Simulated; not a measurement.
**CH₁₃InNSbSi₃: one molecule under many settings**

How do the results and run time of CH₁₃InNSbSi₃ respond when the settings are drawn wide?

Computed with an electronic-structure code, Gaussian basis. Level: the settings change from run to run.

## (1) The molecule

The geometry comes from an earlier relaxation with PBE0-D4 in a triple-zeta def2 set; it is a stationary point, not always the lowest conformer. In, Sb take a core potential in def2 sets; no spin-orbit term is included.

SMILES `[SiH3][InH][SbH][CH2]N([SiH3])[SiH3]`, 20 atoms, charge 0, spin multiplicity 1.

Atoms are counted from 1 here; the program's logs count them from 0.

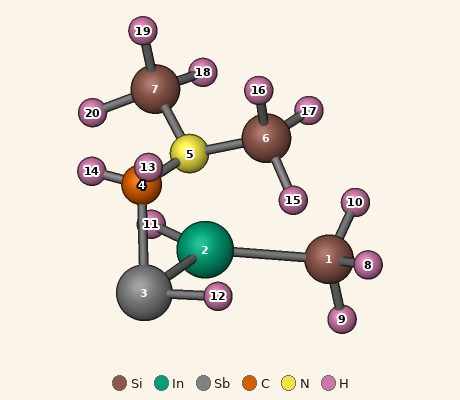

The structure; silicon brown, indium teal, antimony grey, carbon orange, nitrogen yellow, hydrogen pink; atoms are numbered from 1 in the order of the file.

## (2) HSE06/def2-mTZVPP

Options: multiplicity 3, atoms shaken by 0.15 Å.

in.yaml reads:

```yaml
crystal:
  periodic: [false, false, false]
  atoms:
    - {symbol: Si, position_ang: [3.136441, -0.859065, 0.264112]}
    - {symbol: In, position_ang: [1.409483, -0.597134, -1.275651]}
    - {symbol: Sb, position_ang: [-1.114989, -1.945887, -1.876530]}
    - {symbol: C, position_ang: [-1.973076, -0.717894, -0.817695]}
    - {symbol: N, position_ang: [-0.815376, 0.675718, 0.006476]}
    - {symbol: Si, position_ang: [-0.670384, -0.083470, 1.705285]}
    - {symbol: Si, position_ang: [-1.206305, 2.120267, -0.346499]}
    - {symbol: H, position_ang: [2.355547, -1.876116, 1.326739]}
    - {symbol: H, position_ang: [3.948679, -1.329677, -0.252341]}
    - {symbol: H, position_ang: [3.372099, 0.114940, 0.923817]}
    - {symbol: H, position_ang: [1.172333, 0.886610, -2.542434]}
    - {symbol: H, position_ang: [-0.361930, -3.073151, -0.771365]}
    - {symbol: H, position_ang: [-2.789009, -0.495253, -0.231661]}
    - {symbol: H, position_ang: [-2.101398, 0.409081, -1.749343]}
    - {symbol: H, position_ang: [-0.060609, -1.369940, 1.771958]}
    - {symbol: H, position_ang: [-1.881054, 0.184375, 2.355221]}
    - {symbol: H, position_ang: [0.304024, 0.807039, 2.222683]}
    - {symbol: H, position_ang: [0.202336, 3.104435, 0.218070]}
    - {symbol: H, position_ang: [-2.085737, 2.726643, 0.304103]}
    - {symbol: H, position_ang: [-1.002825, 2.309061, -1.826029]}
basis:
  gaussian: {orbitals: def2-mTZVPP}
magnetization: {spin_polarized: true, initial_magnetization: 2}
hamiltonian: {xc: {name: HSE06}}
output: {forces: true}
```

Run with:

```console
> dft run in.yaml --threads 4 --pin off --events-out ev --progress --plain --max-ram 46080MiB --backend cpu
```

Log, cut to the lines that bear on the results:

```text
Functional definition: HSE06
  name "HSE06"
  cite "Heyd, Scuseria & Ernzerhof, J. Chem. Phys. 118, 8207 (2003) doi:10.1063/1.1564060"
  cite "Krukau, Vydrov, Izmaylov & Scuseria, J. Chem. Phys. 125, 224106 (2006) doi:10.1063/1.2404663"
  cite "Heyd & Scuseria, J. Chem. Phys. 120, 7274 (2004) doi:10.1063/1.1668634"
  cite "Ernzerhof & Perdew, J. Chem. Phys. 109, 3313 (1998) doi:10.1063/1.476928"
  cite "Perdew, Burke & Ernzerhof, Phys. Rev. Lett. 77, 3865 (1996) doi:10.1103/PhysRevLett.77.3865"
  parent pbe
[...]
  # The whole range is PBE's own exchange, as in plane waves. The composition of these papers is wPBEh.
[...]
2610 factors; integrals over basis functions are off by at most 1.1e-3 eV
212 factors; integrals over basis functions are off by at most 3.1e-7 eV
[...]
mean field -38056.43148236 eV, -1398.5480614008 hartree, gradient 3.4e-5 eV, S^2 2.009293; 7 other end points of the search recorded, 0 dependent functions left out
[...]
reference -38056.43156344 eV, -1398.5480643805 hartree; 57, 55 occupied and 204, 206 virtual orbitals, 2610 factors
Total energy: -38056.43156344 eV, -1398.5480643805 hartree
Atom 0 at     3.136441    -0.859065     0.264112 Å, force   -16.866579    -0.714008     7.590830 eV/Å
Atom 1 at     1.409483    -0.597134    -1.275651 Å, force    -1.867178     2.583975    -2.751311 eV/Å
Atom 2 at    -1.114989    -1.945887    -1.876530 Å, force     2.510195    -4.794481    -4.113905 eV/Å
[...]
Atom 4 at    -0.815376     0.675718     0.006476 Å, force     3.355066    -8.919129     4.312695 eV/Å
Atom 5 at    -0.670384    -0.083470     1.705285 Å, force     0.597081     2.314391    -3.322349 eV/Å
Atom 6 at    -1.206305     2.120267    -0.346499 Å, force     6.832450     4.973268    -4.433675 eV/Å
Atom 7 at     2.355547    -1.876116     1.326739 Å, force     1.228387     1.018168    -1.258674 eV/Å
Atom 8 at     3.948679    -1.329677    -0.252341 Å, force    15.558360    -8.985821    -9.505023 eV/Å
Atom 9 at     3.372099     0.114940     0.923817 Å, force     2.294639     8.215199     5.441364 eV/Å
Atom 10 at     1.172333     0.886610    -2.542434 Å, force     0.068798    -1.164311     0.751647 eV/Å
Atom 11 at    -0.361930    -3.073151    -0.771365 Å, force    -0.404527     0.049659     0.244105 eV/Å
Atom 12 at    -2.789009    -0.495253    -0.231661 Å, force    -1.737311    -0.321198     1.580525 eV/Å
Atom 13 at    -2.101398     0.409081    -1.749343 Å, force    -0.101686    -3.646223     2.020961 eV/Å
Atom 14 at    -0.060609    -1.369940     1.771958 Å, force    -0.029570    -1.292160    -0.202279 eV/Å
Atom 15 at    -1.881054     0.184375     2.355221 Å, force    -1.666949    -0.243097     0.994654 eV/Å
Atom 16 at     0.304024     0.807039     2.222683 Å, force     1.010540     0.776160     0.991445 eV/Å
Atom 17 at     0.202336     3.104435     0.218070 Å, force    -1.861134    -1.138543    -0.743596 eV/Å
Atom 18 at    -2.085737     2.726643     0.304103 Å, force    -5.701910     3.318135     3.227040 eV/Å
Atom 19 at    -1.002825     2.309061    -1.826029 Å, force    -0.673355     0.160599     0.118389 eV/Å
Dipole moment:    -0.093037    -0.560545     0.065570 e Å
```

Run time: 65 s. Hardware: 4 threads of AMD EPYC 7R13, shared host; peak memory 1.9 GiB.

Largest force 20.326 eV/Å, dipole 2.75 D, ⟨S²⟩ 2.009.

## (3) BLYP/x2c-TZVPPall

Options: charge +1, multiplicity 2, D4 dispersion.

in.yaml reads:

```yaml
crystal:
  periodic: [false, false, false]
  atoms:
    - {symbol: Si, position_ang: [3.017925, -0.863311, 0.411932]}
    - {symbol: In, position_ang: [1.170597, -0.446514, -1.336535]}
    - {symbol: Sb, position_ang: [-0.977477, -2.204936, -1.797675]}
    - {symbol: C, position_ang: [-1.864512, -0.445690, -0.794527]}
    - {symbol: N, position_ang: [-0.841517, 0.385636, -0.091264]}
    - {symbol: Si, position_ang: [-0.602746, -0.075107, 1.594844]}
    - {symbol: Si, position_ang: [-1.002639, 2.113850, -0.416762]}
    - {symbol: H, position_ang: [2.587016, -1.798576, 1.488453]}
    - {symbol: H, position_ang: [4.203862, -1.474013, -0.255921]}
    - {symbol: H, position_ang: [3.480102, 0.392570, 1.070193]}
    - {symbol: H, position_ang: [1.273463, 0.871168, -2.463957]}
    - {symbol: H, position_ang: [-0.697637, -3.009598, -0.312718]}
    - {symbol: H, position_ang: [-2.669356, -0.747271, -0.117803]}
    - {symbol: H, position_ang: [-2.322636, 0.138790, -1.596515]}
    - {symbol: H, position_ang: [-0.232022, -1.505751, 1.659196]}
    - {symbol: H, position_ang: [-1.863097, 0.143607, 2.355494]}
    - {symbol: H, position_ang: [0.475893, 0.790718, 2.128694]}
    - {symbol: H, position_ang: [0.219162, 2.780592, 0.093008]}
    - {symbol: H, position_ang: [-2.205606, 2.670559, 0.262328]}
    - {symbol: H, position_ang: [-1.148787, 2.283267, -1.880454]}
basis:
  gaussian: {orbitals: x2c-TZVPPall}
total_charge: 1
magnetization: {spin_polarized: true, initial_magnetization: 1}
hamiltonian: {xc: {name: BLYP}, dispersion: d4}
output: {forces: true}
```

Run with:

```console
> dft run in.yaml --threads 4 --pin off --events-out ev --progress --plain --max-ram 46080MiB --backend cuda --devices 0, --max-vram 37GiB
```

Log, cut to the lines that bear on the results:

```text
Functional definition: BLYP
  name "BLYP"
  cite "Becke, Phys. Rev. A 38, 3098 (1988) doi:10.1103/PhysRevA.38.3098"
  cite "Lee, Yang & Parr, Phys. Rev. B 37, 785 (1988) doi:10.1103/PhysRevB.37.785"
[...]
3044 factors; their error is unknown
[...]
mean field -362812.59296583 eV, -13333.1168682861 hartree, gradient 1.6e-5 eV, S^2 0.752768; 5 other end points of the search recorded, 0 dependent functions left out
[...]
reference -362812.59350365 eV, -13333.1168880505 hartree; 84, 83 occupied and 406, 407 virtual orbitals, 3044 factors
Total energy: -362814.15638185 eV, -13333.1743227649 hartree
Relativity: scalar
Atom 0 at     3.017925    -0.863311     0.411932 Å, force     0.890234    -0.772630     0.881552 eV/Å
Atom 1 at     1.170597    -0.446514    -1.336535 Å, force     0.797626     1.288153    -0.282285 eV/Å
[...]
Atom 10 at     1.273463     0.871168    -2.463957 Å, force    -0.115450    -0.078980    -0.145916 eV/Å
Atom 11 at    -0.697637    -3.009598    -0.312718 Å, force    -0.140736    -0.217152     0.093771 eV/Å
Atom 12 at    -2.669356    -0.747271    -0.117803 Å, force    -0.072586    -0.098802     0.011943 eV/Å
Atom 13 at    -2.322636     0.138790    -1.596515 Å, force    -0.053566    -0.003643    -0.081175 eV/Å
Atom 14 at    -0.232022    -1.505751     1.659196 Å, force     0.020237     0.003399    -0.089468 eV/Å
Atom 15 at    -1.863097     0.143607     2.355494 Å, force     0.022954     0.001550    -0.117912 eV/Å
Atom 16 at     0.475893     0.790718     2.128694 Å, force     0.018460    -0.049140    -0.096030 eV/Å
Atom 17 at     0.219162     2.780592     0.093008 Å, force     0.020591    -0.116419    -0.008249 eV/Å
Atom 18 at    -2.205606     2.670559     0.262328 Å, force     0.037465    -0.155616     0.026389 eV/Å
Atom 19 at    -1.148787     2.283267    -1.880454 Å, force     0.026808    -0.096722     0.003285 eV/Å
Dipole moment:    -0.274645    -0.062637     0.140430 e Å
```

It took 10 s on 1 × H100 (card shared with other runs) with 4 threads of AMD EPYC 7R13, shared host; peak host memory 1.3 GiB.

Largest force 1.541 eV/Å, ⟨S²⟩ 0.753.

## (4) B97/STO-3G

Set apart from the defaults: atoms shaken by 0.03 Å.

in.yaml reads:

```yaml
crystal:
  periodic: [false, false, false]
  atoms:
    - {symbol: Si, position_ang: [3.019774, -0.885108, 0.425826]}
    - {symbol: In, position_ang: [1.121680, -0.438544, -1.318953]}
    - {symbol: Sb, position_ang: [-0.946073, -2.190824, -1.769494]}
    - {symbol: C, position_ang: [-1.855635, -0.400247, -0.782857]}
    - {symbol: N, position_ang: [-0.835389, 0.334167, -0.082383]}
    - {symbol: Si, position_ang: [-0.603198, -0.045736, 1.600875]}
    - {symbol: Si, position_ang: [-1.017380, 2.146573, -0.363404]}
    - {symbol: H, position_ang: [2.604882, -1.786976, 1.491006]}
    - {symbol: H, position_ang: [4.196891, -1.469736, -0.220433]}
    - {symbol: H, position_ang: [3.437867, 0.398422, 1.099400]}
    - {symbol: H, position_ang: [1.305197, 0.900196, -2.430806]}
    - {symbol: H, position_ang: [-0.710890, -2.987419, -0.341104]}
    - {symbol: H, position_ang: [-2.647456, -0.733906, -0.142004]}
    - {symbol: H, position_ang: [-2.295702, 0.149970, -1.607875]}
    - {symbol: H, position_ang: [-0.252785, -1.497975, 1.656560]}
    - {symbol: H, position_ang: [-1.810788, 0.142152, 2.335752]}
    - {symbol: H, position_ang: [0.482675, 0.855547, 2.215406]}
    - {symbol: H, position_ang: [0.213751, 2.707082, 0.113908]}
    - {symbol: H, position_ang: [-2.178976, 2.670219, 0.252556]}
    - {symbol: H, position_ang: [-1.168614, 2.232319, -1.921807]}
basis:
  gaussian: {orbitals: STO-3G}
hamiltonian: {xc: {name: B97}}
output: {forces: true}
```

Run with:

```console
> dft run in.yaml --threads 4 --pin off --events-out ev --progress --plain --max-ram 46080MiB --backend cpu
```

Log, cut to the lines that bear on the results:

```text
Functional definition: B97
  name "B97"
  cite "Becke, J. Chem. Phys. 107, 8554 (1997) doi:10.1063/1.475007"
[...]
      + integral(e_c_pw_opposite_spin*poly(b97_u_opposite, cos0, cos1, cos2))
1270 factors; integrals over basis functions are off by at most 4.0e-5 eV
[...]
mean field -350914.45873300 eV, -12895.8685000746 hartree, gradient 2.3e-5 eV, S^2 0.000000; 0 other end points of the search recorded, 0 dependent functions left out
[...]
reference -350914.45875723 eV, -12895.8685009651 hartree; 84, 84 occupied and 20, 20 virtual orbitals, 1270 factors
Total energy: -350914.45875723 eV, -12895.8685009651 hartree
Atom 0 at     3.019774    -0.885108     0.425826 Å, force    -0.757379     1.170542    -0.672799 eV/Å
Atom 1 at     1.121680    -0.438544    -1.318953 Å, force     0.250049     1.467303    -0.140946 eV/Å
[...]
Atom 10 at     1.305197     0.900196    -2.430806 Å, force    -0.200595    -1.661850     1.348827 eV/Å
Atom 11 at    -0.710890    -2.987419    -0.341104 Å, force    -0.055477    -0.043571     0.212169 eV/Å
Atom 12 at    -2.647456    -0.733906    -0.142004 Å, force    -1.262611    -0.112332     0.867959 eV/Å
Atom 13 at    -2.295702     0.149970    -1.607875 Å, force    -0.250754     0.680939    -0.275945 eV/Å
Atom 14 at    -0.252785    -1.497975     1.656560 Å, force    -0.188118     1.194806     0.147812 eV/Å
Atom 15 at    -1.810788     0.142152     2.335752 Å, force    -0.581262     0.178425     0.259755 eV/Å
Atom 16 at     0.482675     0.855547     2.215406 Å, force    -1.391082    -1.200689    -1.011079 eV/Å
Atom 17 at     0.213751     2.707082     0.113908 Å, force     0.089321     0.393838     0.152563 eV/Å
Atom 18 at    -2.178976     2.670219     0.252556 Å, force    -0.670177     0.347273     0.578342 eV/Å
Atom 19 at    -1.168614     2.232319    -1.921807 Å, force     0.253698     0.164276     2.574677 eV/Å
Dipole moment:    -0.477249     0.641942     0.550625 e Å
```

Run time: 9 s. Hardware: 4 threads of AMD EPYC 7R13, shared host.

Largest force 4.881 eV/Å, dipole 4.66 D.

## (5) r2SCAN0/def2-TZVP

Set apart from the defaults: unrestricted orbitals.

in.yaml reads:

```yaml
crystal:
  periodic: [false, false, false]
  atoms:
    - {symbol: Si, position_ang: [3.017925, -0.863311, 0.411932]}
    - {symbol: In, position_ang: [1.170597, -0.446514, -1.336535]}
    - {symbol: Sb, position_ang: [-0.977477, -2.204936, -1.797675]}
    - {symbol: C, position_ang: [-1.864512, -0.445690, -0.794527]}
    - {symbol: N, position_ang: [-0.841517, 0.385636, -0.091264]}
    - {symbol: Si, position_ang: [-0.602746, -0.075107, 1.594844]}
    - {symbol: Si, position_ang: [-1.002639, 2.113850, -0.416762]}
    - {symbol: H, position_ang: [2.587016, -1.798576, 1.488453]}
    - {symbol: H, position_ang: [4.203862, -1.474013, -0.255921]}
    - {symbol: H, position_ang: [3.480102, 0.392570, 1.070193]}
    - {symbol: H, position_ang: [1.273463, 0.871168, -2.463957]}
    - {symbol: H, position_ang: [-0.697637, -3.009598, -0.312718]}
    - {symbol: H, position_ang: [-2.669356, -0.747271, -0.117803]}
    - {symbol: H, position_ang: [-2.322636, 0.138790, -1.596515]}
    - {symbol: H, position_ang: [-0.232022, -1.505751, 1.659196]}
    - {symbol: H, position_ang: [-1.863097, 0.143607, 2.355494]}
    - {symbol: H, position_ang: [0.475893, 0.790718, 2.128694]}
    - {symbol: H, position_ang: [0.219162, 2.780592, 0.093008]}
    - {symbol: H, position_ang: [-2.205606, 2.670559, 0.262328]}
    - {symbol: H, position_ang: [-1.148787, 2.283267, -1.880454]}
basis:
  gaussian: {orbitals: def2-TZVP}
magnetization: {spin_polarized: true, initial_magnetization: 0}
hamiltonian: {xc: {name: r2SCAN0}}
```

Run with:

```console
> dft run in.yaml --threads 4 --pin off --events-out ev --progress --plain --max-ram 46080MiB --backend cuda --devices 0, --max-vram 37GiB
```

Log, cut to the lines that bear on the results:

```text
Functional definition: r2SCAN0
  name "r2SCAN0"
  cite "Bursch, Neugebauer, Ehlert & Grimme, J. Chem. Phys. 156, 134105 (2022) doi:10.1063/5.0086040"
  cite "Furness, Kaplan, Ning, Perdew & Sun, J. Phys. Chem. Lett. 11, 8208 (2020) doi:10.1021/acs.jpclett.0c02405"
  cite "Furness, Kaplan, Ning, Perdew & Sun, J. Phys. Chem. Lett. 11, 9248 (2020) doi:10.1021/acs.jpclett.0c03077"
  parent r2scan
[...]
2633 factors; their error is unknown
[...]
mean field -38084.28048774 eV, -1399.5714934721 hartree, gradient 8.5e-5 eV, S^2 0.000000; 0 other end points of the search recorded, 0 dependent functions left out
reference -38084.28050903 eV, -1399.5714942543 hartree; 56, 56 occupied and 295, 295 virtual orbitals, 2633 factors
Total energy: -38084.28050903 eV, -1399.5714942543 hartree
```

Run time: 5.5 s. Hardware: 1 × H100 (card shared with other runs) with 4 threads of AMD EPYC 7R13, shared host.

⟨S²⟩ 0.000.

## (6) r2SCAN50/STO-3G

This run has charge -1, multiplicity 2, atoms shaken by 0.03 Å, a point charge of -1.00 e beside it, high accuracy, the search for lower states set to off.

in.yaml reads:

```yaml
crystal:
  periodic: [false, false, false]
  atoms:
    - {symbol: Si, position_ang: [3.013573, -0.852711, 0.384836]}
    - {symbol: In, position_ang: [1.168434, -0.479492, -1.307631]}
    - {symbol: Sb, position_ang: [-0.994106, -2.250218, -1.774548]}
    - {symbol: C, position_ang: [-1.840354, -0.435511, -0.810740]}
    - {symbol: N, position_ang: [-0.843743, 0.393501, -0.070944]}
    - {symbol: Si, position_ang: [-0.664913, -0.076108, 1.589157]}
    - {symbol: Si, position_ang: [-1.040401, 2.104377, -0.426767]}
    - {symbol: H, position_ang: [2.577166, -1.805454, 1.517997]}
    - {symbol: H, position_ang: [4.159910, -1.493736, -0.282574]}
    - {symbol: H, position_ang: [3.549358, 0.366093, 1.033058]}
    - {symbol: H, position_ang: [1.276127, 0.852696, -2.455890]}
    - {symbol: H, position_ang: [-0.697367, -3.005266, -0.297635]}
    - {symbol: H, position_ang: [-2.709352, -0.721660, -0.096426]}
    - {symbol: H, position_ang: [-2.344974, 0.123162, -1.560118]}
    - {symbol: H, position_ang: [-0.194334, -1.548503, 1.668484]}
    - {symbol: H, position_ang: [-1.940613, 0.125882, 2.393738]}
    - {symbol: H, position_ang: [0.503165, 0.767311, 2.113370]}
    - {symbol: H, position_ang: [0.226990, 2.730384, 0.142766]}
    - {symbol: H, position_ang: [-2.215699, 2.665908, 0.196721]}
    - {symbol: H, position_ang: [-1.123617, 2.266525, -1.852405]}
basis:
  gaussian: {orbitals: STO-3G, point_charges: [{charge: -1.00, position_ang: [7.499, -0.744, -0.706]}]}
total_charge: -1
magnetization: {spin_polarized: true, initial_magnetization: 1}
hamiltonian: {xc: {name: r2SCAN50}}
accuracy: high
scf: {lower_state_search: off}
output: {forces: true}
```

Run with:

```console
> dft run in.yaml --threads 4 --pin off --events-out ev --progress --plain --max-ram 46080MiB --backend cpu
```

Log, cut to the lines that bear on the results:

```text
Functional definition: r2SCAN50
  name "r2SCAN50"
  cite "Bursch, Neugebauer, Ehlert & Grimme, J. Chem. Phys. 156, 134105 (2022) doi:10.1063/5.0086040"
  cite "Furness, Kaplan, Ning, Perdew & Sun, J. Phys. Chem. Lett. 11, 8208 (2020) doi:10.1021/acs.jpclett.0c02405"
  cite "Furness, Kaplan, Ning, Perdew & Sun, J. Phys. Chem. Lett. 11, 9248 (2020) doi:10.1021/acs.jpclett.0c03077"
  parent r2scan
[...]
2133 factors; integrals over basis functions are off by at most 4.6e-8 eV
[...]
mean field -350937.11240304 eV, -12896.7010070932 hartree, gradient 2.5e-8 eV, S^2 0.761538; 0 other end points of the search recorded, 0 dependent functions left out
[...]
reference -350937.11240400 eV, -12896.7010071287 hartree; 85, 84 occupied and 19, 20 virtual orbitals, 2133 factors
Total energy: -350937.11240400 eV, -12896.7010071287 hartree
[...]
Atom 12 at    -2.709352    -0.721660    -0.096426 Å, force     1.664167     0.592158    -1.135818 eV/Å
Atom 13 at    -2.344974     0.123162    -1.560118 Å, force    -0.128816     0.933981    -1.077673 eV/Å
Atom 14 at    -0.194334    -1.548503     1.668484 Å, force    -1.221243     2.488225     0.208288 eV/Å
Atom 15 at    -1.940613     0.125882     2.393738 Å, force     1.674380    -0.209334    -0.921643 eV/Å
Atom 16 at     0.503165     0.767311     2.113370 Å, force    -2.148408    -1.128607    -0.417367 eV/Å
Atom 17 at     0.226990     2.730384     0.142766 Å, force    -2.046095    -0.475605    -0.827205 eV/Å
Atom 18 at    -2.215699     2.665908     0.196721 Å, force     0.181486     0.100963    -0.090262 eV/Å
Atom 19 at    -1.123617     2.266525    -1.852405 Å, force    -0.146406     0.329775     0.314233 eV/Å
Dipole moment:    -0.488364     0.380202     0.482389 e Å
Checks for a lower state left out: stability, starts, cluster_reference, orbital_swaps, neighbouring_geometries, increment
```

It took 38 s on 4 threads of AMD EPYC 7R13, shared host.

Largest force 4.598 eV/Å, ⟨S²⟩ 0.762.

## (7) wPBEh/def2-mTZVPP

Options: high accuracy.

in.yaml reads:

```yaml
crystal:
  periodic: [false, false, false]
  atoms:
    - {symbol: Si, position_ang: [3.017925, -0.863311, 0.411932]}
    - {symbol: In, position_ang: [1.170597, -0.446514, -1.336535]}
    - {symbol: Sb, position_ang: [-0.977477, -2.204936, -1.797675]}
    - {symbol: C, position_ang: [-1.864512, -0.445690, -0.794527]}
    - {symbol: N, position_ang: [-0.841517, 0.385636, -0.091264]}
    - {symbol: Si, position_ang: [-0.602746, -0.075107, 1.594844]}
    - {symbol: Si, position_ang: [-1.002639, 2.113850, -0.416762]}
    - {symbol: H, position_ang: [2.587016, -1.798576, 1.488453]}
    - {symbol: H, position_ang: [4.203862, -1.474013, -0.255921]}
    - {symbol: H, position_ang: [3.480102, 0.392570, 1.070193]}
    - {symbol: H, position_ang: [1.273463, 0.871168, -2.463957]}
    - {symbol: H, position_ang: [-0.697637, -3.009598, -0.312718]}
    - {symbol: H, position_ang: [-2.669356, -0.747271, -0.117803]}
    - {symbol: H, position_ang: [-2.322636, 0.138790, -1.596515]}
    - {symbol: H, position_ang: [-0.232022, -1.505751, 1.659196]}
    - {symbol: H, position_ang: [-1.863097, 0.143607, 2.355494]}
    - {symbol: H, position_ang: [0.475893, 0.790718, 2.128694]}
    - {symbol: H, position_ang: [0.219162, 2.780592, 0.093008]}
    - {symbol: H, position_ang: [-2.205606, 2.670559, 0.262328]}
    - {symbol: H, position_ang: [-1.148787, 2.283267, -1.880454]}
basis:
  gaussian: {orbitals: def2-mTZVPP}
hamiltonian: {xc: {name: wPBEh}}
accuracy: high
```

Launched as before.

Log, cut to the lines that bear on the results:

```text
Functional definition: wPBEh
  name "wPBEh"
  cite "Heyd, Scuseria & Ernzerhof, J. Chem. Phys. 118, 8207 (2003) doi:10.1063/1.1564060"
  cite "Krukau, Vydrov, Izmaylov & Scuseria, J. Chem. Phys. 125, 224106 (2006) doi:10.1063/1.2404663"
  cite "Heyd & Scuseria, J. Chem. Phys. 120, 7274 (2004) doi:10.1063/1.1668634"
  cite "Ernzerhof & Perdew, J. Chem. Phys. 109, 3313 (1998) doi:10.1063/1.476928"
  cite "Perdew, Burke & Ernzerhof, Phys. Rev. Lett. 77, 3865 (1996) doi:10.1103/PhysRevLett.77.3865"
  parent pbe
[...]
5753 factors; integrals over basis functions are off by at most 2.5e-8 eV
182 factors; integrals over basis functions are off by at most 2.0e-9 eV
[...]
mean field -38073.48044771 eV, -1399.1745993214 hartree, gradient 1.9e-8 eV, S^2 0.000000; 0 other end points of the search recorded, 0 dependent functions left out
reference -38073.48045456 eV, -1399.1745995730 hartree; 56, 56 occupied and 205, 205 virtual orbitals, 5753 factors
Total energy: -38073.48045456 eV, -1399.1745995730 hartree
```

It took 36 s on 4 threads of AMD EPYC 7R13, shared host; peak memory 3 GiB.

(Part 1 of 2 ends here.)
